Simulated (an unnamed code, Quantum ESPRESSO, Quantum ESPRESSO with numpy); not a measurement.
# Quantum ESPRESSO and the unnamed code on the carriers of AlP, part 3 of 5

Aim: do two plane-wave programs agree on the gap, masses and deformation potentials of AlP?

Quantum ESPRESSO 7.5 and the unnamed code; DFT LDA, scalar-relativistic, plane waves, PseudoDojo norm-conserving pseudopotentials.

So far, gap (eV): step 4 (effective masses, Quantum ESPRESSO) 1.79.

## (5) Transport from the interpolated bands, Quantum ESPRESSO

The bands are interpolated by star functions and summed on a fine mesh. With rigid bands and one relaxation time τ, the Seebeck coefficient is free of τ and the conductivities scale with it.

This step: DFT LDA, scalar-relativistic, plane waves, PseudoDojo norm-conserving pseudopotentials (Quantum ESPRESSO with numpy post-processing).

This step gave:

```
hole density-of-states mass at 300 K     : 1.59 m_e, all valleys
electron density-of-states mass at 300 K : 1.23 m_e, all valleys; rough where light
gap used                                 : 1.789 eV
```

Mean of the diagonal. Seebeck coefficient against n-type doping:

| n-type doping (cm^-3) | 300 K (μV/K) | 600 K (μV/K) | 900 K (μV/K) |
| --- | --- | --- | --- |
| 1.0e17 | -724 | -846 | -911 |
| 1.0e18 | -526 | -647 | -713 |
| 3.0e18 | -432 | -553 | -618 |
| 1.0e19 | -330 | -450 | -515 |
| 3.0e19 | -241 | -358 | -421 |
| 1.0e20 | -158 | -261 | -321 |
| 3.0e20 | -109 | -183 | -233 |
| 1.0e21 | -59.8 | -108 | -147 |

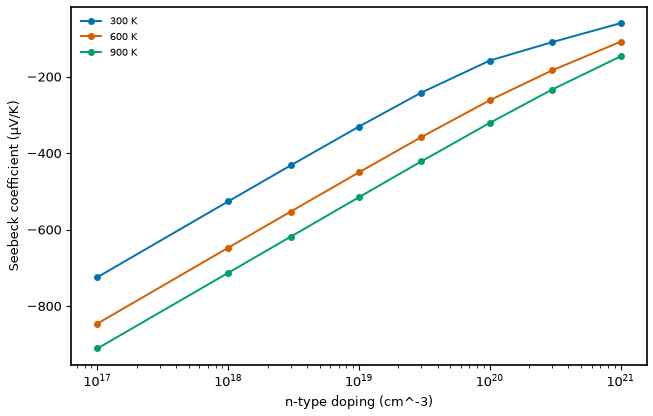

Seebeck coefficient, plotted against n-type doping.

Mean of the diagonal. The Seebeck coefficient by p-type doping:

| p-type doping (cm^-3) | 300 K (μV/K) | 600 K (μV/K) | 900 K (μV/K) |
| --- | --- | --- | --- |
| 1.0e17 | 746 | 849 | 906 |
| 1.0e18 | 548 | 650 | 712 |
| 3.0e18 | 454 | 556 | 617 |
| 1.0e19 | 351 | 453 | 514 |
| 3.0e19 | 260 | 360 | 420 |
| 1.0e20 | 168 | 261 | 319 |
| 3.0e20 | 103 | 180 | 231 |
| 1.0e21 | 58.4 | 107 | 145 |

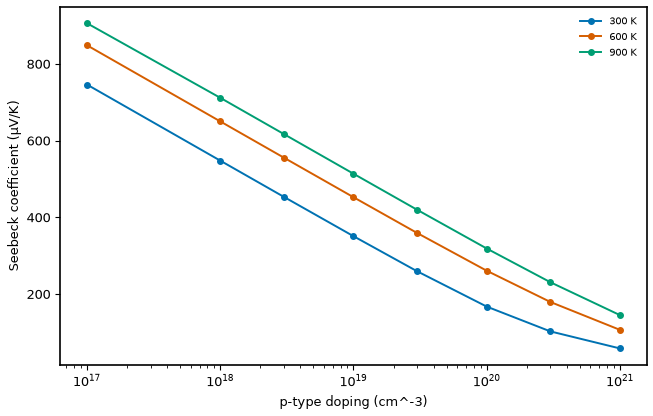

Seebeck coefficient against p-type doping.

Settings: bands on 18×18×10 points, 1430 star functions (5 a point), sums on 108×108×55; no shift of the gap.

The thermal density-of-states mass of electrons, 1.2 mₑ, differs from 1.1 mₑ from the curvature and the valley count: higher valleys or non-parabolic bands add states within kT.

## (6) Deformation potentials, Quantum ESPRESSO

Levels of different cells share no zero. Differences between bands need none; single edges are taken against the potential at the nuclei.

This step gave:

```yaml
modulus_for_uniform_scaling_voigt: 89.8 GPa
conduction_volume_potential: 2.36 eV, from the electrostatic potential at the nuclei
valence_volume_potential: 1.413 eV, from the electrostatic potential at the nuclei
longitudinal_constants: 158.4, 158.4, 178.6 GPa, along x, y and z of the run's Cartesian frame, ions relaxed
effective_acoustic_potentials: 6.35, 3.59 eV, electrons and holes, as the scattering model takes them: the volume part, with a shear part where a uniaxial potential or b and d were obtained; below cubic symmetry the r.m.s. over the strain directions that were run, each counted once
bulk_modulus: 89.8 GPa
volume_deformation_potential_of_the_gap: 0.947 eV, dE_gap/dlnV
pressure_coefficient_of_the_gap: -10.4 meV/GPa
```

Central differences at +-0.01; hydro per unit volume strain; mean over a degenerate set; potential at the nuclei: smooth potential under a Gaussian of 0.2 Å, mean over atoms; neither reference gives absolute potentials. Deformation, by row:

| strain | band | point | kx (Å⁻¹) | ky (Å⁻¹) | kz (Å⁻¹) | dE/d(strain), from the electrostatic potential at the nuclei (eV) | the same from the deepest semicore band (eV) | lowest branch less the mean (eV) | highest branch less the mean (eV) |
| --- | --- | --- | --- | --- | --- | --- | --- | --- | --- |
| hydro | conduction | M | -0.82 | 0.474 | 0 | 2.36 | - | - | - |
| hydro | conduction | (0,-0.5,0.37) | -0.82 | 0.474 | -0.37 | 1.162 | - | - | - |
| hydro | conduction | K | 0.547 | -0.947 | 0 | 4.032 | - | - | - |
| hydro | valence | Γ | 0 | 0 | 0 | 1.413 | - | 0 | 0 |
| xx | conduction | M | -0.82 | 0.474 | 0 | 3.571 | - | - | - |
| xx | conduction | M | 0 | -0.947 | 0 | -7.498 | - | - | - |
| xx | conduction | (0,-0.5,0.37) | -0.82 | 0.474 | -0.37 | 3.873 | - | - | - |
| xx | conduction | (0,-0.5,0.37) | 0 | -0.947 | -0.37 | 0.301 | - | - | - |
| xx | conduction | K | 0.547 | -0.947 | 0 | 5.545 | - | - | - |
| xx | valence | Γ | 0 | 0 | 0 | 0.142 | - | -3.214 | 3.214 |
| zz | conduction | M | -0.82 | 0.474 | 0 | 7.302 | - | - | - |
| zz | conduction | (0,-0.5,0.37) | -0.82 | 0.474 | -0.37 | -1.861 | - | - | - |
| zz | conduction | K | 0.547 | -0.947 | 0 | 1.044 | - | - | - |
| zz | valence | Γ | 0 | 0 | 0 | 3.925 | - | 0 | 0 |

One per cent more volume, by uniform scaling, moves the gap of 1.79 eV by +9 meV.

## (7) Zone-centre phonons and dielectric response, Quantum ESPRESSO

Polar scattering is set by the two dielectric constants and the longitudinal optical modes, which linear response at the zone centre gives.

This step: DFT LDA, scalar-relativistic, plane waves, PseudoDojo norm-conserving pseudopotentials (Quantum ESPRESSO 7.5).

File ph.in:

```
phonons
&inputph
   prefix = 'x'
   outdir = './tmp'
   fildyn = 'g.dyn'
   tr2_ph = 1.0d-16
   epsil = .true.
/
0.000000000 0.000000000 0.000000000
```

File scf.in:

```
&control
   calculation = 'scf'
   prefix = 'x'
   outdir = './tmp'
   pseudo_dir = './pseudo'
   tprnfor = .true.
   tstress = .true.
/
&system
   ibrav = 0
   nat = 4
   ntyp = 2
   ecutwfc = 48.0
   occupations = 'fixed'
   nbnd = 10
/
&electrons
   conv_thr = 1.0d-12
   mixing_beta = 0.7
   electron_maxstep = 100
/
ATOMIC_SPECIES
 Al     26.9815  Al.upf
 P      30.9738  P.upf
CELL_PARAMETERS angstrom
     3.829680231    0.000000000    0.000000000
    -1.914840115    3.316600368    0.000000000
     0.000000000    0.000000000    6.289820807
ATOMIC_POSITIONS crystal
 Al     0.333333333   0.666666667   0.000130265
 Al     0.666666667   0.333333333   0.500130265
 P      0.333333333   0.666666667   0.374869735
 P      0.666666667   0.333333333   0.874869735
K_POINTS automatic
 9 9 4 0 0 0
```

Run with:

```
$ OMP_NUM_THREADS=1 mpirun -n 4 ph.x -nk 4 -in ph.in > ph.out
```

The program printed:

```text
[banner, memory and clock lines left out]
Program PHONON v.7.5

     ./tmp/x.save/

     IMPORTANT: XC functional enforced from input :
     Exchange-correlation= PW
                           (   1   4   0   0   0   0   0)
     Any further DFT definition will be discarded
     Please, verify this is what you really want

     G-vector sticks info

     Reading collected, re-writing distributed wavefunctions in ./tmp/

     Number and degeneracy of irreps per q-point
       N         xq(1)         xq(2)         xq(3)   N irreps
       1   0.000000000   0.000000000   0.000000000       8
        1   1   1   1   2   2   2   2

     Calculation of q =    0.0000000   0.0000000   0.0000000

     phonons

     bravais-lattice index     =            0
     lattice parameter (alat)  =       7.2370  a.u.
     unit-cell volume          =     539.1263 (a.u.)^3
     number of atoms/cell      =            4
     number of atomic types    =            2
     kinetic-energy cut-off    =      48.0000  Ry
     charge density cut-off    =     192.0000  Ry
     convergence threshold     =      1.0E-16
     beta                      =       0.7000
     number of iterations used =            4
     Exchange-correlation= PW
                           (   1   4   0   0   0   0   0)

     celldm(1)=    7.23705  celldm(2)=    0.00000  celldm(3)=    0.00000
     celldm(4)=    0.00000  celldm(5)=    0.00000  celldm(6)=    0.00000

     crystal axes: (cart. coord. in units of alat)
               a(1) = (  1.0000  0.0000  0.0000 )
               a(2) = ( -0.5000  0.8660  0.0000 )
               a(3) = (  0.0000  0.0000  1.6424 )

     reciprocal axes: (cart. coord. in units 2 pi/alat)
               b(1) = (  1.0000  0.5774 -0.0000 )
               b(2) = (  0.0000  1.1547  0.0000 )
               b(3) = (  0.0000 -0.0000  0.6089 )

     Atoms inside the unit cell:

     Cartesian axes

     site n.  atom      mass           positions (alat units)
        1  Al     26.9815   tau(    1) = (   -0.00000    0.57735    0.00021  )
        2  Al     26.9815   tau(    2) = (    0.50000    0.28868    0.82141  )
        3  P      30.9738   tau(    3) = (   -0.00000    0.57735    0.61568  )
        4  P      30.9738   tau(    4) = (    0.50000    0.28868    1.43688  )

     Computing dynamical matrix for
                    q = (   0.0000000   0.0000000   0.0000000 )

     13 Sym.Ops. (with q -> -q+G )

     G cutoff =  254.7207  (  24185 G-vectors)     FFT grid: ( 32, 32, 54)
     number of k points=    36
                       cart. coord. in units 2pi/alat
        k(    1) = (   0.0000000   0.0000000   0.0000000), wk =   0.0061728
        k(    2) = (   0.0000000   0.0000000   0.1522174), wk =   0.0123457
        k(    3) = (   0.0000000   0.0000000  -0.3044348), wk =   0.0061728
        k(    4) = (   0.0000000   0.1283001   0.0000000), wk =   0.0370370
        k(    5) = (   0.0000000   0.1283001   0.1522174), wk =   0.0740741
        k(    6) = (   0.0000000   0.1283001  -0.3044348), wk =   0.0370370
        k(    7) = (   0.0000000   0.2566001   0.0000000), wk =   0.0370370
        k(    8) = (   0.0000000   0.2566001   0.1522174), wk =   0.0740741
        k(    9) = (   0.0000000   0.2566001  -0.3044348), wk =   0.0370370
        k(   10) = (   0.0000000   0.3849002   0.0000000), wk =   0.0370370
        k(   11) = (   0.0000000   0.3849002   0.1522174), wk =   0.0740741
        k(   12) = (   0.0000000   0.3849002  -0.3044348), wk =   0.0370370
        k(   13) = (   0.0000000   0.5132002   0.0000000), wk =   0.0370370
        k(   14) = (   0.0000000   0.5132002   0.1522174), wk =   0.0740741
        k(   15) = (   0.0000000   0.5132002  -0.3044348), wk =   0.0370370
        k(   16) = (   0.1111111   0.1924501   0.0000000), wk =   0.0370370
[...]
k(   29) = (   0.2222222   0.3849002   0.1522174), wk =   0.0740741
        k(   30) = (   0.2222222   0.3849002  -0.3044348), wk =   0.0370370
        k(   31) = (   0.2222222   0.5132002   0.0000000), wk =   0.0740741
        k(   32) = (   0.2222222   0.5132002   0.1522174), wk =   0.1481481
        k(   33) = (   0.2222222   0.5132002  -0.3044348), wk =   0.0740741
        k(   34) = (   0.3333333   0.5773503   0.0000000), wk =   0.0123457
        k(   35) = (   0.3333333   0.5773503   0.1522174), wk =   0.0246914
        k(   36) = (   0.3333333   0.5773503  -0.3044348), wk =   0.0123457

     PseudoPot. # 1 for Al read from file:
     ./pseudo/Al.upf
     Pseudo is Norm-conserving + core correction, Zval =  3.0
     Using radial grid of 1854 points,  6 beta functions with:
                l(1) =   0
                l(2) =   0
                l(3) =   1
                l(4) =   1
                l(5) =   2
                l(6) =   2

     PseudoPot. # 2 for P  read from file:
     ./pseudo/P.upf
     Pseudo is Norm-conserving + core correction, Zval =  5.0
     Using radial grid of 1298 points,  6 beta functions with:
                l(1) =   0
                l(2) =   0
                l(3) =   1
                l(4) =   1
                l(5) =   2
                l(6) =   2

     Mode symmetry, C_6v (6mm)  point group:

     Electric field:
     Dielectric constant
     Born effective charges as d Force / d E

     Atomic displacements:
     There are    8 irreducible representations

     Representation     1      1 modes -  To be done

     Representation     2      1 modes -  To be done

     Representation     3      1 modes -  To be done

     Representation     4      1 modes -  To be done

     Representation     5      2 modes -  To be done

     Representation     6      2 modes -  To be done

     Representation     7      2 modes -  To be done

     Representation     8      2 modes -  To be done

     Alpha used in Ewald sum =   1.9000

     Electric Fields Calculation

      thresh= 1.000E-02 alpha_mix =  0.700 |ddv_scf|^2 =  5.845E-07

      thresh= 7.645E-05 alpha_mix =  0.700 |ddv_scf|^2 =  5.287E-08

      thresh= 2.299E-05 alpha_mix =  0.700 |ddv_scf|^2 =  2.654E-10

      thresh= 1.629E-06 alpha_mix =  0.700 |ddv_scf|^2 =  7.042E-12

      thresh= 2.654E-07 alpha_mix =  0.700 |ddv_scf|^2 =  4.349E-13

      thresh= 6.595E-08 alpha_mix =  0.700 |ddv_scf|^2 =  9.673E-15

      thresh= 9.835E-09 alpha_mix =  0.700 |ddv_scf|^2 =  3.190E-16

      thresh= 1.786E-09 alpha_mix =  0.700 |ddv_scf|^2 =  3.101E-18

     End of electric fields calculation

          Dielectric constant in cartesian axis

          (       8.388981984      -0.000000001       0.000000000 )
          (      -0.000000001       8.388981986       0.000000000 )
          (       0.000000000      -0.000000000       8.552845755 )

[...]
Ey  (        0.00000       -2.16178       -0.00000 )
      Ez  (        0.00000       -0.00000       -2.29831 )
           atom    4  P     Mean Z*:       -2.20729
      Ex  (       -2.16178        0.00000        0.00000 )
      Ey  (        0.00000       -2.16178       -0.00000 )
      Ez  (       -0.00000       -0.00000       -2.29831 )

          Effective charges Sum: Mean:       -0.01284
             -0.03937        0.00000       -0.00000
              0.00000       -0.03937       -0.00000
             -0.00000        0.00000        0.04023

          Effective charges (d Force / dE) in cartesian axis with asr applied:
           atom    1  Al    Mean Z*:        2.20408
      E*x (        2.15194       -0.00000        0.00000 )
      E*y (       -0.00000        2.15194        0.00000 )
      E*z (        0.00000        0.00000        2.30837 )
           atom    2  Al    Mean Z*:        2.20408
      E*x (        2.15194       -0.00000        0.00000 )
      E*y (       -0.00000        2.15194        0.00000 )
      E*z (        0.00000       -0.00000        2.30837 )
           atom    3  P     Mean Z*:       -2.20408
      E*x (       -2.15194        0.00000       -0.00000 )
      E*y (        0.00000       -2.15194       -0.00000 )
      E*z (        0.00000       -0.00000       -2.30837 )
           atom    4  P     Mean Z*:       -2.20408
      E*x (       -2.15194        0.00000        0.00000 )
      E*y (        0.00000       -2.15194       -0.00000 )
      E*z (       -0.00000       -0.00000       -2.30837 )

     Representation #   1 mode #   1

     Self-consistent Calculation

      thresh= 1.000E-02 alpha_mix =  0.700 |ddv_scf|^2 =  3.865E-07

      thresh= 6.217E-05 alpha_mix =  0.700 |ddv_scf|^2 =  3.264E-08

      thresh= 1.807E-05 alpha_mix =  0.700 |ddv_scf|^2 =  3.271E-10

      thresh= 1.809E-06 alpha_mix =  0.700 |ddv_scf|^2 =  6.603E-12

      thresh= 2.570E-07 alpha_mix =  0.700 |ddv_scf|^2 =  2.896E-13

      thresh= 5.381E-08 alpha_mix =  0.700 |ddv_scf|^2 =  5.482E-15

      thresh= 7.404E-09 alpha_mix =  0.700 |ddv_scf|^2 =  1.656E-17

     End of self-consistent calculation

     Convergence has been achieved

     Representation #   2 mode #   2

     Self-consistent Calculation

      thresh= 1.000E-02 alpha_mix =  0.700 |ddv_scf|^2 =  1.223E-08

[...]
End of self-consistent calculation

     Convergence has been achieved

     Representation #   3 mode #   3

     Self-consistent Calculation

[...]
End of self-consistent calculation

     Convergence has been achieved

     Representation #   4 mode #   4

     Self-consistent Calculation

[...]
End of self-consistent calculation

     Convergence has been achieved

     Representation #   5 modes #   5   6

     Self-consistent Calculation

[...]
End of self-consistent calculation

     Convergence has been achieved

     Representation #   6 modes #   7   8

     Self-consistent Calculation

[...]
End of self-consistent calculation

     Convergence has been achieved

     Representation #   7 modes #   9  10

     Self-consistent Calculation

[...]
thresh= 3.919E-08 alpha_mix =  0.700 |ddv_scf|^2 =  2.537E-15

      thresh= 5.037E-09 alpha_mix =  0.700 |ddv_scf|^2 =  2.887E-17

     End of self-consistent calculation

     Convergence has been achieved

     Representation #   8 modes #  11  12

     Self-consistent Calculation

      thresh= 1.000E-02 alpha_mix =  0.700 |ddv_scf|^2 =  1.383E-07

      thresh= 3.719E-05 alpha_mix =  0.700 |ddv_scf|^2 =  1.696E-08

      thresh= 1.302E-05 alpha_mix =  0.700 |ddv_scf|^2 =  8.291E-11

      thresh= 9.105E-07 alpha_mix =  0.700 |ddv_scf|^2 =  3.224E-13

      thresh= 5.678E-08 alpha_mix =  0.700 |ddv_scf|^2 =  4.820E-15

      thresh= 6.942E-09 alpha_mix =  0.700 |ddv_scf|^2 =  3.895E-17

     End of self-consistent calculation

     Convergence has been achieved

     Number of q in the star =    1
     List of q in the star:
          1   0.000000000   0.000000000   0.000000000

          Dielectric constant in cartesian axis

          (       8.388981984      -0.000000001       0.000000000 )
          (      -0.000000001       8.388981986       0.000000000 )
          (       0.000000000      -0.000000000       8.552845755 )

          Effective charges (d Force / dE) in cartesian axis without acoustic sum rule applied (asr)

           atom    1  Al    Mean Z*:        2.20087
      Ex  (        2.14210        0.00000        0.00000 )
      Ey  (        0.00000        2.14210        0.00000 )
      Ez  (        0.00000       -0.00000        2.31842 )
           atom    2  Al    Mean Z*:        2.20087
      Ex  (        2.14210        0.00000        0.00000 )
      Ey  (        0.00000        2.14210        0.00000 )
      Ez  (        0.00000       -0.00000        2.31842 )
           atom    3  P     Mean Z*:       -2.20729
      Ex  (       -2.16178        0.00000       -0.00000 )
      Ey  (        0.00000       -2.16178       -0.00000 )
      Ez  (        0.00000       -0.00000       -2.29831 )
           atom    4  P     Mean Z*:       -2.20729
      Ex  (       -2.16178        0.00000        0.00000 )
      Ey  (        0.00000       -2.16178       -0.00000 )
      Ez  (       -0.00000       -0.00000       -2.29831 )

          Effective charges Sum: Mean:       -0.01284
             -0.03937        0.00000       -0.00000
              0.00000       -0.03937       -0.00000
             -0.00000        0.00000        0.04023

          Effective charges (d Force / dE) in cartesian axis with asr applied:
           atom    1  Al    Mean Z*:        2.20408
      E*x (        2.15194       -0.00000        0.00000 )
      E*y (       -0.00000        2.15194        0.00000 )
      E*z (        0.00000        0.00000        2.30837 )
           atom    2  Al    Mean Z*:        2.20408
      E*x (        2.15194       -0.00000        0.00000 )
      E*y (       -0.00000        2.15194        0.00000 )
      E*z (        0.00000       -0.00000        2.30837 )
           atom    3  P     Mean Z*:       -2.20408
      E*x (       -2.15194        0.00000       -0.00000 )
      E*y (        0.00000       -2.15194       -0.00000 )
      E*z (        0.00000       -0.00000       -2.30837 )
           atom    4  P     Mean Z*:       -2.20408
      E*x (       -2.15194        0.00000        0.00000 )
      E*y (        0.00000       -2.15194       -0.00000 )
      E*z (       -0.00000       -0.00000       -2.30837 )

     Diagonalizing the dynamical matrix

     q = (    0.000000000   0.000000000   0.000000000 )

 **************************************************************************
     freq (    1) =      -0.014858 [THz] =      -0.495622 [cm-1]
     freq (    2) =       0.025669 [THz] =       0.856241 [cm-1]
     freq (    3) =       0.025669 [THz] =       0.856241 [cm-1]
     freq (    4) =       3.004970 [THz] =     100.235026 [cm-1]
     freq (    5) =       3.004970 [THz] =     100.235026 [cm-1]
     freq (    6) =      10.068364 [THz] =     335.844469 [cm-1]
     freq (    7) =      11.978162 [THz] =     399.548480 [cm-1]
     freq (    8) =      12.759586 [THz] =     425.613977 [cm-1]
     freq (    9) =      12.759586 [THz] =     425.613977 [cm-1]
     freq (   10) =      13.009590 [THz] =     433.953226 [cm-1]
     freq (   11) =      13.182786 [THz] =     439.730418 [cm-1]
     freq (   12) =      13.182786 [THz] =     439.730418 [cm-1]
 **************************************************************************

     Mode symmetry, C_6v (6mm)  point group:

     freq (   1-   1) =         -0.5  [cm-1]   --> A_1             I+R
     freq (   2-   3) =          0.9  [cm-1]   --> E_1             I+R
     freq (   4-   5) =        100.2  [cm-1]   --> E_2             R
     freq (   6-   6) =        335.8  [cm-1]   --> B_1
     freq (   7-   7) =        399.5  [cm-1]   --> B_1
     freq (   8-   9) =        425.6  [cm-1]   --> E_2             R
     freq (  10-  10) =        434.0  [cm-1]   --> A_1             I+R
     freq (  11-  12) =        439.7  [cm-1]   --> E_1             I+R
```

ε∞:

```
8.39 0.00 0.00
0.00 8.39 0.00
0.00 0.00 8.55
```

Born charge (rows field, columns displacement), before the sum rule (e), principal values of the symmetric part by kind of site:

| atom | atoms with these values | low | middle | high | mean |
| --- | --- | --- | --- | --- | --- |
| Al1 | 2 | 2.14 | 2.14 | 2.32 | 2.20 |
| P3 | 2 | -2.30 | -2.16 | -2.16 | -2.21 |

In full for Al1:

```
2.14 0.00 0.00
0.00 2.14 0.00
0.00 0.00 2.32
```

(Continued in part 4 of 5.)

[Launcher and loader lines and one remark on files are left out of these logs.]

[Logs are printed without paths, hosts, clocks, repeated set-up lines and the standing remarks that a program may print on its own settings, such as how far it seeks lower states.]

[Hosts, paths, dates, database ids (printed as entryN), source tags and the programs' standing remarks are cut or masked in the printed files.]
